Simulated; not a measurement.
Single-point calculation, with input and output: LaGd$_{3}$Cl$_{4}$O$_{4}$ (part 1 of 2)

System: LaGd$_{3}$Cl$_{4}$O$_{4}$ (Amm2, 12 atoms in the cell).
Method: DFT PBE+U, scalar-relativistic, plane waves, PAW, Ueff = 6 eV on Gd f, spin-polarised.

The structure derives from a Materials Project entry. Figures and captions count atoms from 1; the log counts them from 0 in places.

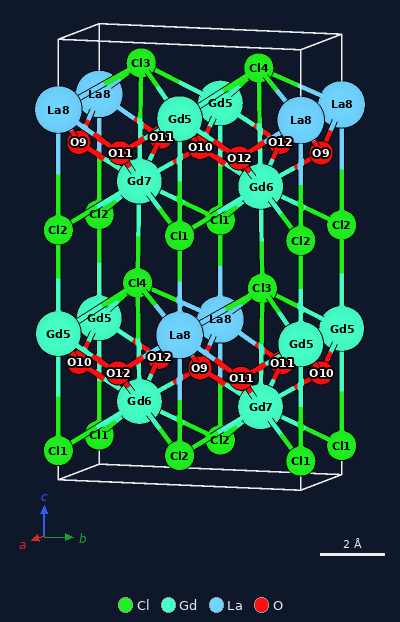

Fig. 1: The input geometry (ball-and-stick view of the cell 2 times as large as that of the calculation, set on its symmetry axes, seen slightly off an axis; atoms are numbered from 1 in the order of the input). An atom can appear more than once, as a periodic image.

Results in brief:

| quantity | value |
| --- | --- |
| outcome | converged |
| space group (tolerance 0.01 Å) | Amm2 (38) |
| electrons treated | 117 |
| free energy | −40860.7076 eV |
| Fermi energy | 10.505 eV |
| gap on the k-point mesh | 4.34 eV |
| net moment of the cell | 21.00 μB |
| integrated absolute moment | 21.32 μB |
| pressure | −0.28 GPa |
| largest force (length of the vector) | 0.174 eV/Å |
| hardware | 8 threads of Arm Neoverse N1, 24 GiB of memory available, shared host |
| wall time | 47 s (CPU time 5.7 min) |
| peak memory | 1.6 GiB |

Remarks:

The electronic state found may not be the lowest one. DFT+U on an f shell has many self-consistent states, and spin–orbit coupling is left out here.

Input:
```yaml
crystal:
  lattice:
    - [3.99923855, 0.0, 0.0]
    - [0.0, 3.99822218, 6.94266803]
    - [0.0, -3.99822218, 6.94266803]
  atoms:
    - { symbol: Cl, position: [0.0, 0.065979, 0.065979] }
    - { symbol: Cl, position: [0.0, 0.566821, 0.566821] }
    - { symbol: Cl, position: [0.5, 0.192477, 0.677318] }
    - { symbol: Cl, position: [0.5, 0.677318, 0.192477] }
    - { symbol: Gd, position: [0.0, 0.331758, 0.331758], spin: 7.0 }
    - { symbol: Gd, position: [0.5, 0.416148, 0.91566], spin: 7.0 }
    - { symbol: Gd, position: [0.5, 0.91566, 0.416148], spin: 7.0 }
    - { symbol: La, position: [0.0, 0.840364, 0.840364] }
    - { symbol: O, position: [0.5, 0.748128, 0.748128] }
    - { symbol: O, position: [0.5, 0.248714, 0.248714] }
    - { symbol: O, position: [0.0, 0.002342, 0.494291] }
    - { symbol: O, position: [0.0, 0.494291, 0.002342] }
basis:
  ecutwfc: 420
kpoints:
  mp_grid: { grid: [4, 4, 4] }
hamiltonian:
  xc: pbe
  hubbard: { sites: [{ species: Gd, l: f, u_eff: 6.0 }] }
scf:
  occupations: { method: gaussian, width: 0.1 }
  lower_state_search: "off"
output:
  forces: true
  stress: true
  eigenvalues: true
  populations: true
  hubbard: { sites: [{ species: Gd, l: f }] }
magnetization:
  spin_polarized: true
```

Launch command:
```bash
dft run input.yaml --threads 8 --pin off --max-ram 14336MiB --backend cpu --events-out ev --progress --plain --runs-dir out
```

Output:
```
Cl: projections on atomic orbitals take those of the free atom [Ne] 3s2 3p5, of charge +0.00 (hamiltonian.pseudopotentials.projection_atoms); the dataset's partial waves leave at most 2.1e-7 of an orbital's norm unspanned inside its sphere
Gd: projections on atomic orbitals take those of the free atom [Kr 4d10] 4f7 5s2 5p6 5d1 6s2, of charge +0.00 (hamiltonian.pseudopotentials.projection_atoms); the dataset's partial waves leave at most 2.5e-4 of an orbital's norm unspanned inside its sphere
La: projections on atomic orbitals take those of the free atom [Kr 4d10] 4f0 5s2 5p6 5d1 6s2, of charge +0.00 (hamiltonian.pseudopotentials.projection_atoms); the dataset's partial waves leave at most 1.9e-5 of an orbital's norm unspanned inside its sphere
O: projections on atomic orbitals take those of the free atom [He] 2s2 2p4, of charge +0.00 (hamiltonian.pseudopotentials.projection_atoms); the dataset's partial waves leave at most 1.9e-8 of an orbital's norm unspanned inside its sphere
Engine: dft, aarch64-unknown-linux-gnu
Pseudopotentials: kind: paw
Pseudopotential: Cl, paw, valence charge 7, recommended cutoff 420 eV (normal), Cl.paw
Pseudopotential: Gd, paw, valence charge 18, recommended cutoff 420 eV (normal), Gd.paw
Pseudopotential: La, paw, valence charge 11, recommended cutoff 420 eV (normal), La.paw
Pseudopotential: O, paw, valence charge 6, recommended cutoff 420 eV (normal), O.paw
Functional definition: PBE
  parameter kappa = 0.804
  parameter beta = 0.06672455060314922
  exchange = pbe_x(kappa = kappa, mu = beta*pi^2/3)
  correlation = pbe_c(beta = beta)
Crystal: 12 atoms, lattice volume = 222.024 Å³
Basis set: ecut = 420 eV, 4315 PW (Γ), exchange–correlation on 54×108×108 points (8 copies of the dense FFT grid, shifted against one another)
Bands: 83, of which v1, the nominal top of the filled ones, is band 59 counted from 1 (58 counted from 0)
Symmetry: 4 space group operations
Space group: Amm2 (ITA 38), of the structure as read, at distance tolerance 6.1e-5 Å
Magnetic group: BNS 38.187 (UNI 285), of the structure as read, at distance tolerance 6.1e-5 Å
k-points: 21 of 64 (time reversal used)
Non-local potential: Cl, projectors of the file, l = 0: 2, l = 1: 2, l = 2: 2
Non-local potential: Gd, projectors of the file, l = 0: 3, l = 1: 2, l = 2: 2, l = 3: 3
Non-local potential: La, projectors of the file, l = 0: 3, l = 1: 2, l = 2: 2, l = 3: 3
Non-local potential: O, projectors of the file, l = 0: 2, l = 1: 2, l = 2: 1
PAW form: soft (Blöchl's): semilocal exchange-correlation on the pseudo side does not see the compensation charge
PAW one-centre angular grid: Cl, 110 points (default); XC on 64 Gauss nodes
PAW one-centre angular grid: Gd, 590 points (default); XC on 64 Gauss nodes
PAW one-centre angular grid: La, 590 points (default); XC on 64 Gauss nodes
PAW one-centre angular grid: O, 110 points (default); XC on 64 Gauss nodes
Initial density: superposition of atomic densities (chi_scale 0.1, normalization cell, long waves kept (reshape's long-wave potential 0.05 eV rms))
Starting moments: Σ|m| = 21 μB on 3 of 12 sites
Initial wavefunctions: pseudopotential atomic-orbital guess
Functional: x = pbe(κ = 0.804, μ = 0.2195149727645171), c = pbe(β = 0.06672455060314922)
SCF iter   1: F=—  HF=-40856.282169 eV  |F-HF|=—  |Δ(HF+E_count)|=         —  Δρ=1.80e-1 (↑1.80e-1 ↓1.54e-1)  dr2=4.30e1  dr2_m=5.38e1  M=20.828 μB ∫|m|=21.164 μB  β_m=1.00  ethr=3.10e-3  ⟨swp⟩=6.0  Hψ=12211  notcnv=0
preconditioner: auto → Kerker (q_TF=auto, 2.452 Å⁻¹)  [metal: Δε(μ)=0.002 eV  Ē_g=11.550 eV  σ=0.100 eV  W_gap=0.01  n_scr=68 (ndim 8)  ℏωp=26.0 eV  f_vac=0.000  D(μ)=8.48/eV (n_scr^D=68)]
spin=Collinear: Kerker preconditioning applied to the charge; magnetization (m = ρ↑ − ρ↓) channel mixes plain (no charge-response kernel on spin).
SCF iter   2: F=—  HF=-40847.037734 eV  |F-HF|=—  |Δ(HF+E_count)|=    9.24e0  Δρ=4.73e-2 (↑3.80e-2 ↓4.73e-2)  dr2=1.12e1  dr2_m=2.85e0  M=21.000 μB ∫|m|=21.390 μB  β_m=1.00  ethr=3.10e-3  ⟨swp⟩=4.0  Hψ=7853  notcnv=0  defer=393
preconditioner: auto → Resta (q_TF=auto, 2.452 Å⁻¹)  ε∞=5.5  [insulator: Δε(μ)=2.098 eV  Ē_g=12.198 eV  σ=0.100 eV  W_gap=1.00  n_scr=68 (ndim 8)  ℏωp=26.0 eV  f_vac=0.000  D(μ)=0.00/eV (n_scr^D=0)  ε∞_Penn≈5.5]
spin=Collinear: Resta preconditioning applied to the charge; magnetization (m = ρ↑ − ρ↓) channel mixes plain (no charge-response kernel on spin).
SCF iter   3: F=—  HF=-40850.143608 eV  |F-HF|=—  |Δ(HF+E_count)|=    3.11e0  Δρ=1.42e-2 (↑1.42e-2 ↓1.22e-2)  dr2=4.78e0  dr2_m=2.44e-2  M=21.000 μB ∫|m|=21.293 μB  β_m=1.00  ethr=3.10e-3  ⟨swp⟩=3.0  Hψ=6080  notcnv=0  defer=286
SCF iter   4: F=—  HF=-40855.661210 eV  |F-HF|=—  |Δ(HF+E_count)|=    5.52e0  Δρ=8.12e-3 (↑8.12e-3 ↓6.91e-3)  dr2=1.23e0  dr2_m=4.64e-3  M=21.000 μB ∫|m|=21.279 μB  β_m=1.00  ethr=3.10e-3  ⟨swp⟩=3.8  Hψ=7271  notcnv=0  defer=409
SCF iter   5: F=—  HF=-40858.235817 eV  |F-HF|=—  |Δ(HF+E_count)|=    2.57e0  Δρ=7.09e-3 (↑7.09e-3 ↓5.60e-3)  dr2=2.38e-1  dr2_m=9.74e-3  M=21.000 μB ∫|m|=21.306 μB  β_m=1.00  ethr=1.05e-3  ⟨swp⟩=6.4  Hψ=10469  notcnv=0  defer=338
SCF iter   6: F=—  HF=-40859.429068 eV  |F-HF|=—  |Δ(HF+E_count)|=    1.19e0  Δρ=2.80e-3 (↑2.80e-3 ↓2.27e-3)  dr2=3.44e-2  dr2_m=8.11e-4  M=21.000 μB ∫|m|=21.323 μB  β_m=0.30  ethr=2.04e-4  ⟨swp⟩=4.4  Hψ=7680  notcnv=0  defer=329
Mixer restart at iter 6: flushing history
spin-set hold released at iteration 6 (site moments contracting): the magnetisation degrees of freedom join the quasi-Newton model from the next iteration; the mixer history was flushed
SCF iter   7: F=—  HF=-40860.064152 eV  |F-HF|=—  |Δ(HF+E_count)|=   6.35e-1  Δρ=2.05e-3 (↑2.05e-3 ↓1.74e-3)  dr2=1.63e-2  dr2_m=8.97e-4  M=21.000 μB ∫|m|=21.320 μB  β_m=0.65  ethr=2.94e-5  ⟨swp⟩=2.5  Hψ=6228  notcnv=0  defer=325
SCF iter   8: F=—  HF=-40860.710082 eV  |F-HF|=—  |Δ(HF+E_count)|=   6.46e-1  Δρ=1.45e-3 (↑1.45e-3 ↓5.64e-4)  dr2=4.80e-3  dr2_m=1.31e-3  M=21.000 μB ∫|m|=21.318 μB  β_m=0.57  ethr=1.39e-5  ⟨swp⟩=4.1  Hψ=7689  notcnv=0  defer=323
SCF iter   9: F=—  HF=-40860.706584 eV  |F-HF|=—  |Δ(HF+E_count)|=   3.50e-3  Δρ=4.21e-4 (↑4.17e-4 ↓4.21e-4)  dr2=6.39e-4  dr2_m=2.40e-4  M=21.000 μB ∫|m|=21.320 μB  β_m=0.73  ethr=4.10e-6  ⟨swp⟩=3.1  Hψ=7007  notcnv=0  defer=322
SCF iter  10: F=—  HF=-40860.707111 eV  |F-HF|=—  |Δ(HF+E_count)|=   5.27e-4  Δρ=1.86e-4 (↑1.75e-4 ↓1.86e-4)  dr2=2.56e-4  dr2_m=2.33e-5  M=21.000 μB ∫|m|=21.321 μB  β_m=0.87  ethr=5.46e-7  ⟨swp⟩=2.0  Hψ=5856  notcnv=0  defer=322
SCF iter  11: F=—  HF=-40860.707260 eV  |F-HF|=—  |Δ(HF+E_count)|=   1.49e-4  Δρ=1.48e-4 (↑1.48e-4 ↓1.26e-4)  dr2=1.37e-4  dr2_m=8.69e-7  M=21.000 μB ∫|m|=21.323 μB  β_m=0.72  ethr=2.19e-7  ⟨swp⟩=2.0  Hψ=5104  notcnv=0  defer=322
SCF iter  12: F=—  HF=-40860.707249 eV  |F-HF|=—  |Δ(HF+E_count)|=   1.14e-5  Δρ=2.58e-5 (↑2.55e-5 ↓2.58e-5)  dr2=8.53e-6  dr2_m=5.39e-7  M=21.000 μB ∫|m|=21.323 μB  β_m=0.86  ethr=1.17e-7  ⟨swp⟩=2.0  Hψ=5048  notcnv=0  defer=322
SCF iter  13: F=—  HF=-40860.707618 eV  |F-HF|=—  |Δ(HF+E_count)|=   3.69e-4  Δρ=9.14e-6 (↑9.14e-6 ↓8.34e-6)  dr2=6.25e-7  dr2_m=3.88e-9  M=21.000 μB ∫|m|=21.323 μB  β_m=0.73  ethr=7.29e-9  ⟨swp⟩=2.0  Hψ=5242  notcnv=0  defer=322
iter 14 met the thresholds in force, and the SCF goes on: an eigenvalue changes by 0.55 meV, over its tolerance of 0.50 meV (output.eigenvalues, Limitations)
SCF iter  14: F=-40860.707618 eV  HF=-40860.707618 eV  |F-HF|=1.44e-8  |Δ(HF+E_count)|=   8.46e-8  Δρ=3.03e-6 (↑3.03e-6 ↓2.67e-6)  dr2=5.61e-8  dr2_m=2.60e-9  M=21.000 μB ∫|m|=21.323 μB  β_m=0.77  ethr=8.55e-11  ⟨swp⟩=16.0  Hψ=23762  notcnv=0
iter 15 met the thresholds in force, and the SCF goes on: an eigenvalue changes by 0.058 meV, over its tolerance of 0.057 meV (output.eigenvalues, Limitations)
SCF iter  15: F=-40860.707618 eV  HF=-40860.707618 eV  |F-HF|=1.51e-9  |Δ(HF+E_count)|=   1.28e-8  Δρ=9.01e-7 (↑9.01e-7 ↓7.75e-7)  dr2=4.37e-9  dr2_m=3.88e-10  M=21.000 μB ∫|m|=21.323 μB  β_m=1.00  ethr=4.79e-11  ⟨swp⟩=2.4  Hψ=10336  notcnv=0
Mixer restart at iter 15: flushing history
SCF iter  16: F=-40860.707618 eV  HF=-40860.707618 eV  |F-HF|=1.12e-8  |Δ(HF+E_count)|=   6.24e-9  Δρ=1.16e-6 (↑1.08e-6 ↓1.16e-6)  dr2=1.15e-8  dr2_m=4.24e-11  M=21.000 μB ∫|m|=21.323 μB  ethr=3.73e-12  ⟨swp⟩=1.4  Hψ=9318  notcnv=0
SCF 1 converged in 16 iterations: F = -40860.707618 eV  dr2 = 1.15e-8
  greatest PAW one-centre occupation: 0.999 electrons in one spin orbital (limit 2), on the Gd atom at site 4 (counted from 0), in its partial waves of l = 0
```

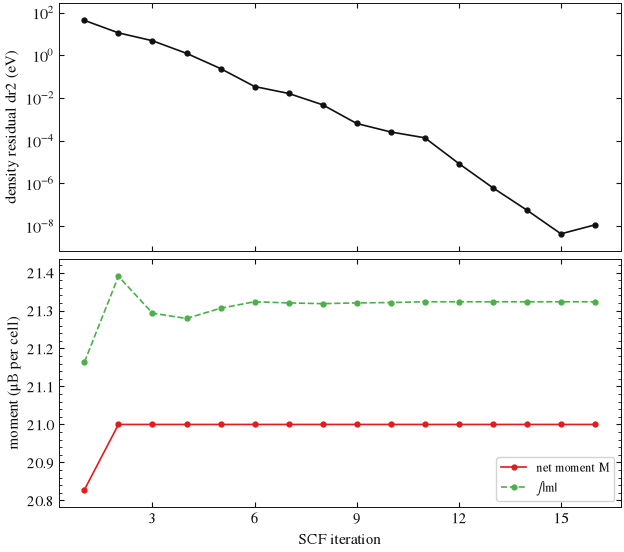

Fig. 2: Convergence of the self-consistent field: density residual dr2 and magnetic moment against the SCF iteration. The residual comes down, with one marked jump up, by a factor of about 2.5, at step 16. The net moment goes from 20.8 to 21.0 μB per cell.

```
SCF converged after 16 iterations
an eigenvalue changed by more than its tolerance at an iteration that met the thresholds in force, so the SCF went on 2 times, its first undamped step at iteration 15: the last check found none over its tolerance
Magnetization: 21.0000 μB (69.0000 up, 48.0000 down)
Absolute magnetization: 21.3233 μB (∫|ρ↑−ρ↓|, with the PAW one-centre terms)
Spin contamination: 0.0237 ħ² per cell (⟨S²⟩ above its minimum at these occupations)
Per-site moments (μB) at R_I (Å): [(-0.007934114855643265, 1.2922552892604717), (-0.01196161906395049, 1.2965861820851003), (-0.007757505040504631, 1.2918070958486232), (-0.007757505040505355, 1.2918070958486232), (6.85375595079805, 0.9416539766311837), (6.860989966370471, 0.9489423096733245), (6.860989966370473, 0.9489423096733245), (-3.9527283828874204e-5, 0.979523883471518), (-0.018039640064301747, 0.9489423096733245), (-0.03407241199958836, 0.9520078915524371), (-0.026988606933734012, 0.9416539766311837), (-0.026988606933734394, 0.9416539766311837)]
Free energy (F): -40860.707618 eV
Harris-Foulkes:  -40860.707618 eV  (|F-HF|=1.12e-8)
Internal energy: -40860.707618 eV  (E = F + TS)
E sigma→0 (E₀):  -40860.707618 eV
Fermi energy:    10.505066 eV
--- Per-component energies (eV) ---
  E_band       = -187.518897
  E_kinetic    = 2752.163374
  E_local      = -10517.130623  (includes V_loc(G=0)·N_el)
  E_nonlocal   = 1261.485628
  E_hartree    = 4330.305458
  E_xc         = -1571.358642
  E_vxc        = -1782.178361  (∫ρ·V_xc dr)
  E_hubbard    = 0.436835  (on-site DFT+U / exact-exchange correction)
  E_vhub       = -62.488382  (the Hubbard potential's part of the band-sum identity)
  E_paw        = -28030.432472  (= ΣΔE_a)
  E_vpaw       = -499.998667  (= ΣTr[D̂ρ^β])
  E_aug_tail   = 0.010090  (compensation charges beyond the density's cutoff)
  E_ewald      = -9086.187264
  E_smearing   = -0.000000  (= −TS)
  E_closure    = 0.000000  (closes the sum)
  Σ components = -40860.707618   (vs F -40860.707618, Δ=0.00e0)
--- Forces (eV/Å), atoms counted from 1 ---
  atom   1  Cl     0.00000000    -0.00000000    -0.00609881
  atom   2  Cl     0.00000000     0.00000000    -0.00398266
  atom   3  Cl     0.00000000     0.00422822     0.02904750
  atom   4  Cl     0.00000000    -0.00422822     0.02904750
  atom   5  Gd     0.00000000    -0.00000000    -0.14009365
  atom   6  Gd     0.00000000     0.00113029     0.10622046
  atom   7  Gd     0.00000000    -0.00113029     0.10622046
  atom   8  La     0.00000000    -0.00000000    -0.17434780
  atom   9  O      0.00000000     0.00000000     0.02868866
  atom  10  O      0.00000000     0.00000000    -0.00134512
  atom  11  O      0.00000000    -0.01211283     0.01332529
  atom  12  O      0.00000000     0.01211283     0.01332529
  max |Σ_I F_I| component: 7.12e-6 eV/Å
```
